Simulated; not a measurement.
# BH₂− (triplet): correlated methods under varied settings at a displaced geometry (v1)

What do other methods and options give for BH₂− (triplet) at this geometry, and how long do they take?

Method: the settings change from run to run; program: unnamed code, Gaussian basis.

27 further runs of the same task are left out: 2 for a known fault of the program, 9 that didn't finish, 16 set aside as unsound or not needed.

### Step 1. The geometry

The geometry is a PBE0/def2-TZVPD stationary point (not a proven minimum) with its atoms shifted at random (size 0.040 Å).

3 atoms, charge -1, spin multiplicity 3.

Atoms are counted from 1 here; the program's logs count them from 0.

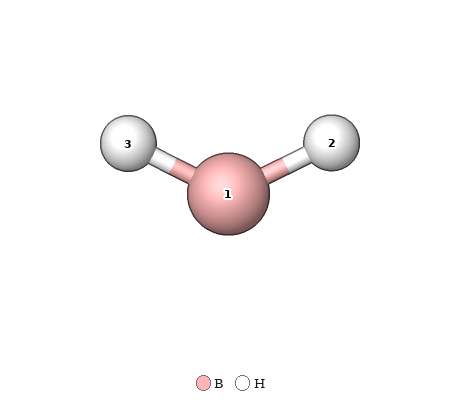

The geometry (boron pink, hydrogen white); atoms are numbered from 1 in the order of the file.

### Step 2. BCCD/6-31++G**

Contents of in.yaml:

```yaml
crystal:
  periodic: [false, false, false]
  atoms:
    - {symbol: B, position_ang: [-0.003638, -0.084017, 0.005101]}
    - {symbol: H, position_ang: [-0.004471, 0.420924, -1.097125]}
    - {symbol: H, position_ang: [0.043493, 0.480234, 1.042408]}
basis:
  gaussian: {orbitals: "6-31++G**"}
total_charge: -1
magnetization: {spin_polarized: true, initial_magnetization: 2}
hamiltonian: {xc: {name: PBE0}}
correlation: {method: bccd, electrons: outside_noble_gas}
accuracy: high
```

On the command line:

```
> dft run in.yaml --threads 1 --pin off --events-out ev --progress --plain --max-ram 2393MiB
```

What it wrote:

```text
Functional definition: PBE0
  name "PBE0"
  cite "Adamo & Barone, J. Chem. Phys. 110, 6158 (1999) doi:10.1063/1.478522"
  cite "Perdew, Burke & Ernzerhof, Phys. Rev. Lett. 77, 3865 (1996) doi:10.1103/PhysRevLett.77.3865"
  parent pbe
  parameter a = 0.25
  parameter kappa = 0.804
  parameter beta = 0.06672455060314922
  exchange = (1 - a)*pbe_x(kappa = kappa, mu = beta*pi^2/3) + a*exact_x
  correlation = pbe_c(beta = beta)
568 factors; integrals over basis functions are off by at most 3.3e-9 eV
mean field evaluation 1: about -704.6414 eV, gradient 4.0e0 eV
mean field evaluation 2: about -704.6393 eV, gradient 4.0e0 eV
mean field evaluation 4: about -704.7923 eV, gradient 1.2e0 eV
mean field evaluation 8: about -704.8039 eV, gradient 6.5e-3 eV
mean field evaluation 16: about -704.8039 eV, gradient 4.5e-7 eV
mean field -704.80393967 eV, -25.9010670496 hartree, gradient 2.1e-8 eV, S^2 2.004260; 0 other end points of the search recorded, 0 dependent functions left out
1 core orbitals not correlated: weight in the atoms' cores, before any rotation towards them, 1.000 or more for the frozen orbitals, at most 0.000 for the correlated occupied ones
reference -700.24786628 eV, -25.7336344407 hartree; 4, 2 occupied and 26, 28 virtual orbitals, 568 factors
second order -2.28791483 eV of doubles, -0.06162151 eV of singles
cycle   1  -2.65304955 eV  change   -3.1e-1 eV  update   4.3e-2
cycle   2  -2.74728675 eV  change   -9.4e-2 eV  update   1.4e-2
cycle   3  -2.76643780 eV  change   -1.9e-2 eV  update   5.3e-3
cycle   4  -2.76628140 eV  change    1.6e-4 eV  update   2.1e-3
cycle   5  -2.76625308 eV  change    2.8e-5 eV  update   7.3e-4
cycle   6  -2.76638974 eV  change   -1.4e-4 eV  update   2.6e-4
cycle   7  -2.76644517 eV  change   -5.5e-5 eV  update   1.1e-4
cycle   8  -2.76644427 eV  change    9.0e-7 eV  update   4.3e-5
cycle   9  -2.76643257 eV  change    1.2e-5 eV  update   1.6e-5
cycle  10  -2.76643096 eV  change    1.6e-6 eV  update   6.2e-6
cycle  11  -2.76643088 eV  change    8.1e-8 eV  update   2.3e-6
cycle  12  -2.76643073 eV  change    1.6e-7 eV  update   6.7e-7
cycle  13  -2.76643051 eV  change    2.1e-7 eV  update   2.3e-7
cycle  14  -2.76643049 eV  change    2.6e-8 eV  update   9.7e-8
cycle  15  -2.76643049 eV  change   -2.9e-9 eV  update   5.1e-8
cycle  16  -2.76643053 eV  change   -3.8e-8 eV  update   3.0e-8
cycle  17  -2.76643053 eV  change   -3.2e-9 eV  update   1.9e-8
cycle  18  -2.76643054 eV  change   -6.6e-9 eV  update   1.5e-8
cycle  19  -2.76643046 eV  change    8.1e-8 eV  update   6.2e-8
cycle  20  -2.76643043 eV  change    2.7e-8 eV  update   1.9e-8
cycle  21  -2.76643042 eV  change    7.0e-9 eV  update   4.9e-9
cycle  22  -2.76643042 eV  change   7.6e-10 eV  update   2.0e-9
cycle  23  -2.76643042 eV  change  -6.2e-11 eV  update  6.9e-10
Total energy: -703.01429670 eV, -25.8352988836 hartree
```

It took 1.8 s on 1 thread of Intel Xeon at 2.60GHz, shared host.

From the report: ⟨S²⟩ of the determinant 2.004 (pure triplet: 2.00); correlation -2.7664 eV; largest double amplitude 0.06.

### Step 3. FCI/STO-3G

Contents of in.yaml:

```yaml
crystal:
  periodic: [false, false, false]
  atoms:
    - {symbol: B, position_ang: [-0.003638, -0.084017, 0.005101]}
    - {symbol: H, position_ang: [-0.004471, 0.420924, -1.097125]}
    - {symbol: H, position_ang: [0.043493, 0.480234, 1.042408]}
basis:
  gaussian: {orbitals: STO-3G}
total_charge: -1
magnetization: {spin_polarized: false, initial_magnetization: 2}
correlation: {method: fci, electrons: outside_noble_gas}
accuracy: high
output: {forces: true}
```

Same command.

What it wrote:

```text
Functional definition: HF
  name "HF"
  cite "Fock, Z. Phys. 61, 126 (1930) doi:10.1007/BF01340294"
  parent pbe
  exchange = exact_x
  correlation = 0
92 factors; integrals over basis functions are off by at most 2.8e-8 eV
mean field evaluation 1: about -684.3844 eV, gradient 1.0e1 eV
mean field evaluation 2: about -684.3980 eV, gradient 1.0e1 eV
mean field evaluation 4: about -685.5183 eV, gradient 2.7e-1 eV
mean field evaluation 8: about -685.5186 eV, gradient 2.0e-5 eV
mean field -685.51856765 eV, -25.1923427001 hartree, gradient 4.0e-8 eV, S^2 2.000000; 0 other end points of the search recorded, 0 dependent functions left out
mean field evaluation 16: about -685.6080 eV, gradient 4.8e-1 eV
1 core orbitals not correlated: weight in the atoms' cores, before any rotation towards them, 1.000 or more for the frozen orbitals, at most 0.000 for the correlated occupied ones
reference -685.51856765 eV, -25.1923427001 hartree; 4, 2 occupied and 2, 4 virtual orbitals, 92 factors
state -686.49529039 eV, -25.2282365987 hartree
the calculation of the forces begins
Total energy: -686.49529039 eV, -25.2282365987 hartree
Atom 0 at    -0.003638    -0.084017     0.005101 Å, force    -0.057889    -0.993990    -0.640576 eV/Å
Atom 1 at    -0.004471     0.420924    -1.097125 Å, force     0.029303     0.331957     0.684635 eV/Å
Atom 2 at     0.043493     0.480234     1.042408 Å, force     0.028585     0.662033    -0.044059 eV/Å
Dipole moment:    -0.000379    -0.012275     0.007964 e Å
```

Wall time 0.09 s (1 thread of Intel Xeon at 2.60GHz, shared host).

From the report: 200 determinants, symmetry A''.

### Step 4. CASSCF(2,5)/6-31G*

Edit in.yaml of step 3 so:

```diff
@@ -7,7 +7,5 @@
 basis:
-  gaussian: {orbitals: STO-3G}
+  gaussian: {orbitals: "6-31G*"}
 total_charge: -1
 magnetization: {spin_polarized: false, initial_magnetization: 2}
-correlation: {method: fci, electrons: outside_noble_gas}
-accuracy: high
-output: {forces: true}
+correlation: {active_space: {window: {electrons: 2, orbitals: 5}}}
```

The command is unchanged.

What it wrote:

```text
Functional definition: HF
  name "HF"
  cite "Fock, Z. Phys. 61, 126 (1930) doi:10.1007/BF01340294"
  parent pbe
  exchange = exact_x
  correlation = 0
203 factors; integrals over basis functions are off by at most 6.9e-4 eV
mean field evaluation 1: about -698.1647 eV, gradient 1.1e1 eV
mean field evaluation 2: about -698.1658 eV, gradient 1.1e1 eV
mean field evaluation 4: about -699.2805 eV, gradient 7.6e-1 eV
mean field evaluation 8: about -699.2882 eV, gradient 6.3e-4 eV
mean field -699.28816810 eV, -25.6983661830 hartree, gradient 3.9e-6 eV, S^2 2.000000; 0 other end points of the search recorded, 0 dependent functions left out
reference -699.28816810 eV, -25.6983661830 hartree; 5, 3 occupied and 14, 16 virtual orbitals, 203 factors
state -699.36243805 eV, -25.7010955536 hartree
Total energy: -699.36243805 eV, -25.7010955536 hartree
```

Run time: 0.18 s. Hardware: 1 thread of Intel Xeon at 2.60GHz, shared host.

From the report: 25 determinants; active occupations 1.00, 1.00, 0.00, 0.00, 0.00.

### Step 5. CASSCF(2,7)/6-31++G**

Edit in.yaml of step 4 so:

```diff
@@ -7,5 +7,6 @@
 basis:
-  gaussian: {orbitals: "6-31G*"}
+  gaussian: {orbitals: "6-31++G**"}
 total_charge: -1
 magnetization: {spin_polarized: false, initial_magnetization: 2}
-correlation: {active_space: {window: {electrons: 2, orbitals: 5}}}
+correlation: {active_space: {window: {electrons: 2, orbitals: 7}}}
+output: {forces: true}
```

Same command.

What it wrote:

```text
Functional definition: HF
  name "HF"
  cite "Fock, Z. Phys. 61, 126 (1930) doi:10.1007/BF01340294"
  parent pbe
  exchange = exact_x
  correlation = 0
281 factors; integrals over basis functions are off by at most 1.2e-3 eV
mean field evaluation 1: about -697.8680 eV, gradient 1.6e1 eV
mean field evaluation 2: about -697.8786 eV, gradient 1.6e1 eV
mean field evaluation 4: about -700.2380 eV, gradient 1.8e0 eV
mean field evaluation 8: about -700.2964 eV, gradient 4.7e-3 eV
mean field -700.29636050 eV, -25.7354165703 hartree, gradient 3.3e-6 eV, S^2 2.000000; 0 other end points of the search recorded, 0 dependent functions left out
reference -700.29636050 eV, -25.7354165703 hartree; 5, 3 occupied and 26, 28 virtual orbitals, 281 factors
state -700.47613316 eV, -25.7420230938 hartree
the calculation of the forces begins
Total energy: -700.47613316 eV, -25.7420230938 hartree
Atom 0 at    -0.003638    -0.084017     0.005101 Å, force    -0.017853    -0.095220    -0.642383 eV/Å
Atom 1 at    -0.004471     0.420924    -1.097125 Å, force    -0.000558    -0.117143     0.220230 eV/Å
Atom 2 at     0.043493     0.480234     1.042408 Å, force     0.018411     0.212363     0.422153 eV/Å
Dipole moment:     0.013245     0.297081    -0.000064 e Å
```

Wall time 1.1 s (1 thread of Intel Xeon at 2.60GHz, shared host).

From the report: 49 determinants; active occupations 0.99, 0.99, 0.01, 0.01, 0.00, 0.00, 0.00.

### Step 6. CCSDTQ on UHF/STO-3G

Contents of in.yaml:

```yaml
crystal:
  periodic: [false, false, false]
  atoms:
    - {symbol: B, position_ang: [-0.003638, -0.084017, 0.005101]}
    - {symbol: H, position_ang: [-0.004471, 0.420924, -1.097125]}
    - {symbol: H, position_ang: [0.043493, 0.480234, 1.042408]}
basis:
  gaussian: {orbitals: STO-3G}
total_charge: -1
magnetization: {spin_polarized: true, initial_magnetization: 2}
correlation: {method: ccsdtq, electrons: all}
accuracy: high
```

Launched as before.

What it wrote:

```text
Functional definition: HF
  name "HF"
  cite "Fock, Z. Phys. 61, 126 (1930) doi:10.1007/BF01340294"
  parent pbe
  exchange = exact_x
  correlation = 0
92 factors; integrals over basis functions are off by at most 2.8e-8 eV
mean field evaluation 1: about -684.3605 eV, gradient 8.7e0 eV
mean field evaluation 2: about -684.3764 eV, gradient 8.6e0 eV
mean field evaluation 4: about -685.5833 eV, gradient 1.2e0 eV
mean field evaluation 8: about -685.6114 eV, gradient 9.9e-3 eV
mean field evaluation 16: about -685.3387 eV, gradient 3.8e0 eV
mean field -685.61140330 eV, -25.1957543471 hartree, gradient 5.4e-9 eV, S^2 2.012901; 0 other end points of the search recorded, 0 dependent functions left out
reference -685.61140330 eV, -25.1957543471 hartree; 5, 3 occupied and 2, 4 virtual orbitals, 92 factors
second order -0.56669984 eV of doubles, -0.00000000 eV of singles
cycle   1  -0.75894108 eV  change   -1.9e-1 eV  update   3.4e-2
cycle   2  -0.88120279 eV  change   -1.2e-1 eV  update   1.6e-2
cycle   3  -0.89118439 eV  change   -1.0e-2 eV  update   4.7e-3
cycle   4  -0.89317194 eV  change   -2.0e-3 eV  update   9.9e-4
cycle   5  -0.89293547 eV  change    2.4e-4 eV  update   3.1e-4
cycle   6  -0.89309969 eV  change   -1.6e-4 eV  update   7.2e-5
cycle   7  -0.89308428 eV  change    1.5e-5 eV  update   2.0e-5
cycle   8  -0.89307700 eV  change    7.3e-6 eV  update   5.8e-6
cycle   9  -0.89308396 eV  change   -7.0e-6 eV  update   1.4e-6
cycle  10  -0.89308159 eV  change    2.4e-6 eV  update   4.6e-7
cycle  11  -0.89308158 eV  change    3.4e-9 eV  update   1.4e-7
cycle  12  -0.89308158 eV  change    4.3e-9 eV  update   6.2e-8
cycle  13  -0.89308159 eV  change   -1.2e-8 eV  update   1.9e-8
cycle  14  -0.89308160 eV  change   -4.6e-9 eV  update   6.6e-9
cycle  15  -0.89308160 eV  change   3.5e-10 eV  update   5.6e-9
cycle  16  -0.89308160 eV  change   3.7e-10 eV  update   2.3e-9
cycle  17  -0.89308160 eV  change   8.8e-11 eV  update  4.7e-10
Total energy: -686.50448489 eV, -25.2285744903 hartree
```

Wall time 4.7 s (1 thread of Intel Xeon at 2.60GHz, shared host).

From the report: ⟨S²⟩ of the determinant 2.013 (pure triplet: 2.00); correlation -0.8931 eV; T1 0.004; largest double amplitude 0.06.

### Step 7. The runs in one table

Where basis and cores are those of an earlier FCI/6-31++G** run (-703.1145 eV), and the state is the same kind, the miss against it is given.

| level | correlated | functions | energy (eV) | from FCI (meV) | time |
| --- | --- | --- | --- | --- | --- |
| BCCD/6-31++G** (on PBE0 orbitals) | outside noble gas | 31 | -703.0143 | 100.2 | 1.8 s |
| FCI/STO-3G | outside noble gas | 7 | -686.4953 |  | 0.09 s |
| CASSCF(2,5)/6-31G* |  | 19 | -699.3624 |  | 0.18 s |
| CASSCF(2,7)/6-31++G** |  | 31 | -700.4761 | 2638.4 | 1.1 s |
| CCSDTQ on UHF/STO-3G | all | 7 | -686.5045 |  | 4.7 s |

### Step 8. What came out

| quantity | value |
| --- | --- |
| runs | 5 |
| quickest | FCI/STO-3G, 0.09 s |
| slowest | CCSDTQ on UHF/STO-3G, 4.7 s |

What this shows: Total energies in different bases, with other cores or another treatment of relativity can't be set against each other. CCSDTQ on UHF/STO-3G took 52 times as long as FCI/STO-3G; the jobs differ in more than the method. Hartree-Fock, CASSCF and CASCI lack dynamic correlation by design. Cores frozen from Kohn-Sham orbitals shift the total energy.
